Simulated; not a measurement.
# Atomic motion in the optical modes of Ta₂Se

Ta₂Se (space group P4/nmm, No. 129). Drawn are three of the zone-centre modes. The arrows give direction and relative size of each atom's displacement. Modes computed with PBEsol by linear response (a plane-wave cutoff of 420 eV and 12 × 12 × 4 k-points), at the computed lattice constants.

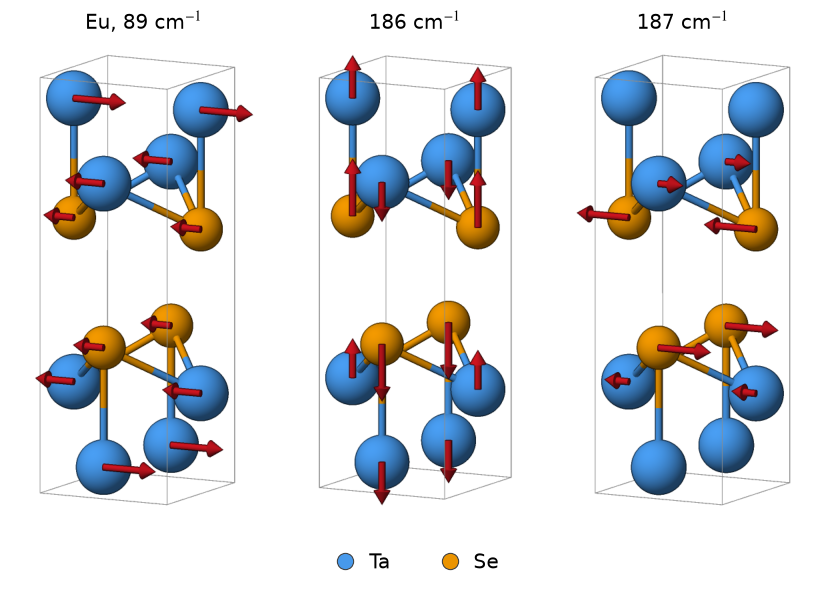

The Eu mode at 89 cm⁻¹ is twofold, so the motion can also point elsewhere; in it Ta has 91 % of the kinetic energy. The mode at 186 cm⁻¹: Ta has 70 % of the kinetic energy. The mode at 187 cm⁻¹ is twofold, so the motion can also point elsewhere; in it Se has 64 % of the kinetic energy.

Away from the zone centre this structure has imaginary frequencies with PBEsol, so it isn't stable at this level.

Its layers are held together partly by dispersion forces, which PBEsol leaves out, so spacings and soft modes between them are uncertain.

Run time: 6.5 s on 1 × NVIDIA GB200 (shared by up to 2 runs) with 16 threads of Arm Neoverse V2, shared host (DFPT phonons, PBEsol, Ta2Se, 6 atoms, k-mesh 12×12×4, cutoff 420 eV).
